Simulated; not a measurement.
**From HSE06 to G0W0: Te2Mo (layers cut from the bulk crystal)**

Aim: the quasiparticle gap of Te2Mo (layers cut from the bulk crystal), starting from HSE06.

Main program and level: unnamed code; HSE06, then G0W0 on it, plane waves, PAW.

## Step 1: The starting structure

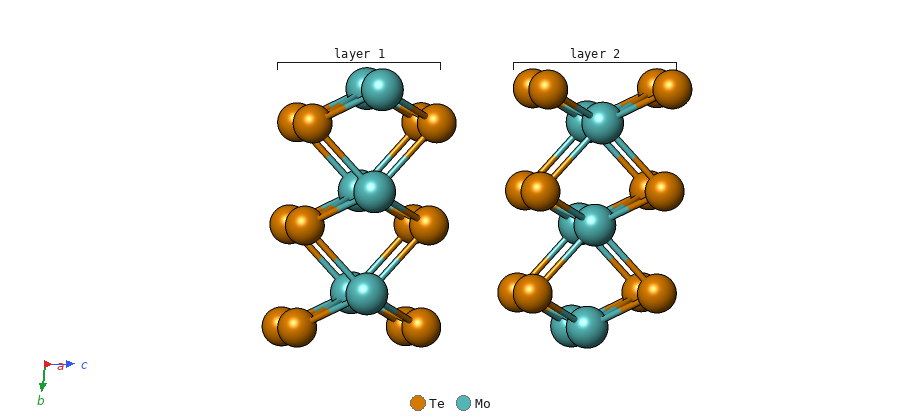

Start, viewed from the side, with the c axis across the page; tellurium orange, molybdenum teal. 2×3×1 cells are drawn.

The cell holds 6 atoms: 4 Te and 2 Mo. Cell: a = 3.439 Å, b = 3.439 Å, c = 43.800 Å, α = 90.0°, β = 90.0°, γ = 120.0°. It derives from Te2Mo. Regions: layer 1, 3 atoms (2 Te and 1 Mo); layer 2, 3 atoms (2 Te and 1 Mo). Vacuum lies along c.

The structure was relaxed with PBEsol-D3(BJ). The runs that relaxed it are not among those shown. Spin-orbit coupling is left out unless a step names it. The default PAW set here is soft_2. Its files were made with PBE. The Coulomb interaction is cut off across the vacuum.

## Step 2: HSE06 levels on the mesh and at the corners of the zone

The screened hybrid is the usual rung above semilocal functionals: a quarter of exact exchange, cut off beyond a few ångström.

This step: DFT, HSE06, plane waves, PAW.

Contents of input.yaml:

```yaml
crystal:
  lattice:
    - [3.4389077306, 0.0, 0.0]
    - [-1.7194538653, 2.978181456, 0.0]
    - [0.0, 0.0, 43.8]
  atoms:
    - { symbol: Te, position: [0.3333333333, 0.6666666667, 0.3824180727] }
    - { symbol: Mo, position: [0.6666666667, 0.3333333333, 0.4238418147] }
    - { symbol: Te, position: [0.3333333333, 0.6666666667, 0.4653490213] }
    - { symbol: Te, position: [0.6666666667, 0.3333333333, 0.5346509787] }
    - { symbol: Mo, position: [0.3333333333, 0.6666666667, 0.5761581853] }
    - { symbol: Te, position: [0.6666666667, 0.3333333333, 0.6175819273] }
  periodic: [true, true, false]
kpoints:
  mp_grid: { grid: [6, 6, 1] }
  band_path:
    path:
      - [0.0, 0.0, 0.0]
      - [0.5, 0.0, 0.0]
      - [0.3333333333, 0.3333333333, 0.0]
      - [0.2222222222, 0.2222222222, 0.0]
    npoints: 1
hamiltonian:
  xc: hse06
scf:
  occupations: { method: fixed }
  n_extra_bands: 6
output:
  eigenvalues: true
```

Launch:

```sh
> dft run input.yaml --threads 32 --pin off --max-ram 129024MiB --backend cuda --events-out ev --progress --plain --runs-dir out --devices 1 --max-vram 157GiB  # rebuilt from the run's record
```

Numbers of over 12 decimals in the logs are rounded to 6 here.

Output:

```text
scf.n_extra_bands = 6 over 46 filled bands (N_el = 92.0): the run solves 52 bands
GPUs: using 1 of 1 available (devices: 1).
Engine: dft, aarch64-unknown-linux-gnu
Pseudopotentials: kind: paw
Pseudopotential: Te, paw, valence charge 16, recommended cutoff 420 eV (normal), Te.paw
Pseudopotential: Mo, paw, valence charge 14, recommended cutoff 420 eV (normal), Mo.paw
Functional definition: HSE06
  parameter a = 0.25
  parameter omega = 0.11/bohr
  exchange = pbe_x - a*pbe_x_sr(omega) + a*exact_x_sr(omega)
  correlation = pbe_c
davidson cushion auto → on  (no smearing: the cushion is to keep the highest requested band from converging to the state above it; pin scf.eigensolver.cushion to override)
device memory: the entry about to start is reckoned to put 9.5 GiB on a device that reports 182.5 GiB free (of which the cap on the GPU budget leaves the run 157.0 GiB)
GPU FFT provider: cuFFT
GPU libraries: cuBLAS 13.8.1, cuFFT 12.4.0, cuSOLVER 12.3.2
GPU matrix products: emulated (plane waves: as basis.precision tells), large ones in fixed point in workspaces of 1.00 GiB
Crystal: 6 atoms, lattice volume = 448.586 Å³
Basis set: ecut = 420 eV, 8715 PW (Γ)
Bands: 52, of which v1, the nominal top of the filled ones, is band 46 counted from 1 (45 counted from 0)
Symmetry: 12 space group operations
Space group: P-3m1 (ITA 164), of the structure as read, at distance tolerance 7.7e-5 Å
k-points: 7 of 36
Non-local potential: Te, projectors of the file, l = 0: 2, l = 1: 2, l = 2: 2, l = 3: 2
Non-local potential: Mo, projectors of the file, l = 0: 3, l = 1: 2, l = 2: 2, l = 3: 1
PAW form: soft (Blöchl's): semilocal exchange-correlation on the pseudo side does not see the compensation charge
PAW frozen core: Te, regenerated for the run's functional, and the local potential with it (the file was generated under x = pbe(κ = 0.804, μ = 0.219515), c = pbe(β = 0.066725))
PAW frozen core: Mo, regenerated for the run's functional, and the local potential with it (the file was generated under x = pbe(κ = 0.804, μ = 0.219515), c = pbe(β = 0.066725))
PAW one-centre angular grid: Te, 590 points (default); XC on 64 Gauss nodes
PAW one-centre angular grid: Mo, 590 points (default); XC on 64 Gauss nodes
Initial density: superposition of atomic densities (neutral atoms: chi_scale 0, normalization atom), corrected by the library's trained network
Initial wavefunctions: pseudopotential atomic-orbital guess
GPU buffer pool allocated for 172800 grid points (all kernels)
GPU transforms: local potential and band sums: pruned to the plane-wave sphere, on 24×24×300
Functional: x = pbe(κ = 0.804, μ = 0.219515), c = pbe(β = 0.066725), warm-up for x = pbe(κ = 0.804, μ = 0.219515) + 0.25 (exact − pbe) at short range (hse, ω = 0.207870 Å⁻¹), c = pbe(β = 0.066725); HSE06 as pw.x's `hse` composes it (authors' and Libxc's form: `xc: wpbeh`)
SCF iter   1: F=—  HF=-37833.141699 eV  |F-HF|=—  |Δ(HF+E_count)|=         —  Δρ=2.95e-3  dr2=1.16e-1  ethr=1.77e-3  ⟨swp⟩=6.7  Hψ=1571  notcnv=0
preconditioner: auto → none  [insulator: Δε(μ)=0.724 eV  Ē_g=6.625 eV  n_scr=28 (ndim 8)  ℏωp=10.5 eV  f_vac=0.675]
SCF iter   2: F=—  HF=-37833.382369 eV  |F-HF|=—  |Δ(HF+E_count)|=   2.41e-1  Δρ=5.73e-3  dr2=3.12e0  ethr=1.27e-4  ⟨swp⟩=5.3  Hψ=1061  notcnv=0
SCF iter   3: F=—  HF=-37833.148038 eV  |F-HF|=—  |Δ(HF+E_count)|=   2.34e-1  Δρ=1.25e-3  dr2=1.45e-2  ethr=1.27e-4  ⟨swp⟩=4.3  Hψ=969  notcnv=0
SCF iter   4: F=—  HF=-37833.152197 eV  |F-HF|=—  |Δ(HF+E_count)|=   4.16e-3  Δρ=9.97e-4  dr2=1.55e-2  ethr=1.58e-5  ⟨swp⟩=3.7  Hψ=880  notcnv=0
iter 5 solved again at ethr=1.20e-6 eV; its pass at ethr=1.58e-5 eV (dr2=1.11e-3 eV) is discarded
SCF iter   5: F=—  HF=-37833.150732 eV  |F-HF|=—  |Δ(HF+E_count)|=   1.47e-3  Δρ=3.93e-4  dr2=1.21e-3  ethr=1.20e-6  ⟨swp⟩=2.9  Hψ=1672  notcnv=0
SCF iter   6: F=—  HF=-37833.150849 eV  |F-HF|=—  |Δ(HF+E_count)|=   1.17e-4  Δρ=1.17e-4  dr2=6.37e-5  ethr=1.20e-6  ⟨swp⟩=2.9  Hψ=822  notcnv=0
SCF iter   7: F=-37833.150873 eV  HF=-37833.150873 eV  |F-HF|=2.32e-8  |Δ(HF+E_count)|=   2.39e-5  Δρ=2.62e-5  dr2=2.13e-6  ethr=6.92e-8  ⟨swp⟩=4.1  Hψ=983  notcnv=0
SCF 1 stopped early in 7 iterations: F = -37833.150873 eV  dr2 = 2.13e-6
  greatest PAW one-centre occupation: 0.998 electrons in one spin orbital (limit 2), on the Mo atom at site 4 (counted from 0), in its partial waves of l = 0
device memory: the entry about to start is reckoned to put 10.3 GiB (of the 10.6 GiB reckoned in all, the device holds 0.2 GiB already) on a device that reports 182.3 GiB free (of which the cap on the GPU budget leaves the run 156.8 GiB)
GPU FFT provider: cuFFT
GPU libraries: cuBLAS 13.8.1, cuFFT 12.4.0, cuSOLVER 12.3.2
GPU matrix products: emulated (plane waves: as basis.precision tells), large ones in fixed point in workspaces of 1.00 GiB
Initial density: handed on by an earlier stage of this run
Initial wavefunctions: those handed on with the density
GPU buffer pool allocated for 172800 grid points (all kernels)
GPU transforms: local potential and band sums: pruned to the plane-wave sphere, on 24×24×300
Functional: x = pbe(κ = 0.804, μ = 0.219515) + 0.25 (exact − pbe) at short range (hse, ω = 0.207870 Å⁻¹), c = pbe(β = 0.066725); HSE06 as pw.x's `hse` composes it (authors' and Libxc's form: `xc: wpbeh`)
Exchange kernel: α = 0.2500, screened, ω = 0.2079 Å⁻¹, Wigner–Seitz truncation, v(0) = 1045.8545 eV·Å³, q-mesh 6×6×1, nearest image of the exchange supercell L = 20.63 Å, pair-density grid 18×18×192, without the augmentation charges, whose exchange is taken in its separable form by FFT convolution over the k-point mesh (sized by the pseudopotential files, 20×20×300 at the most), smooth part of the exact exchange by density-matrix convolution in up to 10.52 GiB of GPU memory as planned if the GPU has room (build and FFT work areas not counted)
Frozen-core exchange: fock
SCF iter   1: F=—  HF=-37855.001965 eV  |F-HF|=—  |Δ(HF+E_count)|=         —  Δρ=5.54e-3  dr2=3.01e-1  ethr=2.32e-8  ⟨swp⟩=10.9  Hψ=2403  notcnv=0
preconditioner: auto → none  [insulator: Δε(μ)=1.163 eV  Ē_g=7.764 eV  n_scr=28 (ndim 8)  ℏωp=10.5 eV  f_vac=0.675]
SCF iter   2: F=—  HF=-37855.142226 eV  |F-HF|=—  |Δ(HF+E_count)|=   1.40e-1  Δρ=8.80e-3  dr2=1.43e0  ethr=2.32e-8  ⟨swp⟩=9.0  Hψ=2299  notcnv=0  defer=2  recentre
SCF iter   3: F=—  HF=-37854.960770 eV  |F-HF|=—  |Δ(HF+E_count)|=   1.81e-1  Δρ=2.60e-3  dr2=5.43e-2  ethr=2.32e-8  ⟨swp⟩=8.7  Hψ=2227  notcnv=0  defer=2
SCF iter   4: F=—  HF=-37854.967022 eV  |F-HF|=—  |Δ(HF+E_count)|=   6.25e-3  Δρ=1.17e-3  dr2=1.07e-2  ethr=2.32e-8  ⟨swp⟩=6.4  Hψ=1769  notcnv=0
SCF iter   5: F=—  HF=-37854.965227 eV  |F-HF|=—  |Δ(HF+E_count)|=   1.79e-3  Δρ=3.50e-4  dr2=7.11e-4  ethr=2.32e-8  ⟨swp⟩=5.9  Hψ=1579  notcnv=0
SCF iter   6: F=—  HF=-37854.967307 eV  |F-HF|=—  |Δ(HF+E_count)|=   2.08e-3  Δρ=4.30e-4  dr2=2.57e-3  ethr=2.32e-8  ⟨swp⟩=5.0  Hψ=1407  notcnv=0
SCF iter   7: F=-37854.966936 eV  HF=-37854.966938 eV  |F-HF|=2.02e-6  |Δ(HF+E_count)|=   3.70e-4  Δρ=2.30e-5  dr2=5.97e-6  ethr=2.32e-8  ⟨swp⟩=5.0  Hψ=1210  notcnv=0
SCF 2 stopped early in 7 iterations: F = -37854.966936 eV  dr2 = 5.97e-6
hybrid outer 1: dexx = +1.999e-2 eV, tail = 2.35e-4 eV
GPU FFT provider: cuFFT
GPU libraries: cuBLAS 13.8.1, cuFFT 12.4.0, cuSOLVER 12.3.2
GPU matrix products: emulated (plane waves: as basis.precision tells), large ones in fixed point in workspaces of 1.00 GiB
GPU buffer pool allocated for 172800 grid points (all kernels)
GPU transforms: local potential and band sums: pruned to the plane-wave sphere, on 24×24×300
Exchange kernel: α = 0.2500, screened, ω = 0.2079 Å⁻¹, Wigner–Seitz truncation, v(0) = 1045.8545 eV·Å³, q-mesh 6×6×1, nearest image of the exchange supercell L = 20.63 Å, pair-density grid 18×18×192, without the augmentation charges, whose exchange is taken in its separable form by FFT convolution over the k-point mesh (sized by the pseudopotential files, 20×20×300 at the most), smooth part of the exact exchange by density-matrix convolution in up to 10.52 GiB of GPU memory as planned if the GPU has room (build and FFT work areas not counted)
Frozen-core exchange: fock
SCF iter   1: F=—  HF=-37854.967109 eV  |F-HF|=—  |Δ(HF+E_count)|=         —  Δρ=2.37e-5  dr2=2.78e-6  ethr=1.27e-6  ⟨swp⟩=2.0  Hψ=805  notcnv=0
preconditioner: auto → none  [insulator: Δε(μ)=1.172 eV  Ē_g=7.685 eV  n_scr=28 (ndim 8)  ℏωp=10.5 eV  f_vac=0.676]
SCF iter   2: F=—  HF=-37854.967112 eV  |F-HF|=—  |Δ(HF+E_count)|=   3.14e-6  Δρ=1.63e-5  dr2=1.76e-6  ethr=2.66e-9  ⟨swp⟩=4.6  Hψ=1351  notcnv=0
SCF iter   3: F=—  HF=-37854.967111 eV  |F-HF|=—  |Δ(HF+E_count)|=   3.90e-7  Δρ=6.96e-6  dr2=3.38e-7  ethr=1.80e-9  ⟨swp⟩=2.4  Hψ=810  notcnv=0
iter 4 solved again at ethr=2.82e-12 eV; its pass at ethr=2.53e-10 eV (dr2=2.59e-9 eV) is discarded
SCF iter   4: F=-37854.967111 eV  HF=-37854.967111 eV  |F-HF|=1.51e-9  |Δ(HF+E_count)|=   2.35e-8  Δρ=9.95e-7  dr2=2.40e-8  ethr=2.85e-12 (applied; sched 2.82e-12)  ⟨swp⟩=4.0  Hψ=2200  notcnv=0
eigensolver tolerance schedule calibrated: the retry pair's looser diagonalisation under-reported the residual by θ = 0.23 (0.12/decade); ethr = c·dr2/N_el runs at the constant in force after the calibration composes with the one it found (an armed cap, an earlier calibration), c = 7.5e-2
SCF 3 converged in 4 iterations: F = -37854.967111 eV  dr2 = 2.40e-8
hybrid outer 2: dexx = +3.039e-6 eV, tail = 8.16e-8 eV, Δε = 1.33e-3 eV (about 5.23e-5 eV left of the loop's levels)
device memory: the entry about to start is reckoned to put 1.6 GiB on a device that reports 182.4 GiB free (of which the cap on the GPU budget leaves the run 157.0 GiB)
NSCF: frozen V_eff on 4 k-points
hybrid SCF converged: 2 outer / 11 inner (+7 warm-up), last move |dexx| = 3.04e-6 eV, tail = 8.16e-8 eV
Stability not checked: this state was not tested for a lower state beside it, because the functional holds exact exchange (a hybrid, or Hartree-Fock), whose exchange loop this test does not read (fock_operator; see scf.lower_state_search)
Free energy (F): -37854.967112 eV
Frozen-core exchange: fock
Harris-Foulkes:  -37854.967112 eV  (|F-HF|=1.51e-9)
Internal energy: -37854.967112 eV  (E = F + TS)
E sigma→0 (E₀):  -37854.967112 eV
Fermi energy:    -4.829197 eV
--- Per-component energies (eV) ---
  E_band       = -2920.124086
  E_kinetic    = 1611.096641
  E_local      = -506804.452338  (includes V_loc(G=0)·N_el)
  E_nonlocal   = -961.552850
  E_hartree    = 253057.022465
  E_xc         = -698.145022
  E_vxc        = -703.645062  (∫ρ·V_xc dr)
  E_exx        = -265.331020  (= α·E_x^exact, valence–valence)
  E_paw        = -24979.761359  (= ΣΔE_a)
  E_vpaw       = -1644.934550  (= ΣTr[D̂ρ^β])
  E_aug_tail   = -0.000626  (compensation charges beyond the density's cutoff)
  E_ewald      = 241187.758324
  E_core_change = -1.601326  (= ΣΔE_core)
  E_smearing   = -0.000000  (= −TS)
  E_closure    = 0.000000  (closes the sum)
  Σ components = -37854.967112   (vs F -37854.967112, Δ=2.91e-11)
--- Band table (eV; the first three rows and the last of 7) ---
[... rows of the band table ...]
  the weakly bound empty levels are not read free of the cell's end (exact_exchange)
```

The job ended after 6.9 s (1 × NVIDIA GB200 with 32 threads of Arm Neoverse V2, shared host; peak memory 2.7 GiB).

In the SCF lines HF is the Harris–Foulkes energy and dr2 the Hartree energy of the density residual, in eV; the loop may stop once dr2 is under the threshold and the program's other checks hold. Hψ counts applications of the Hamiltonian.

Numbers from this step:

* gap: 1.146 eV
* valence top at: Γ
* conduction bottom at: k = (0.222, 0.222, 0.000)
* least direct gap: 1.724 eV
* cell height: 43.8 Å
* thickness between outer atoms: 10.30 Å
* ionisation potential (top face): 4.829 eV
* electron affinity (top face): 3.683 eV
* exact-exchange fraction: 0.25

The gap is indirect, with the least direct gap 0.58 eV higher.

[end of part 1 of 2]

[Paths, hosts, dates, memory and timing lines, banners, echoed tables and standing remarks are left out of the program output.]

[Logs are printed without paths, hosts, clocks, repeated set-up lines and the standing remarks that a program may print on its own settings, such as how far it seeks lower states.]

[Runs of the session that timed out or met a known fault of the program may be left out.]

[Cells called generated may have been cut or substituted from an entry of the Crystallography Open Database or the Materials Project.]

[Hosts, paths, dates, database ids (printed as entryN), source tags and the programs' standing remarks are cut or masked in the printed files.]
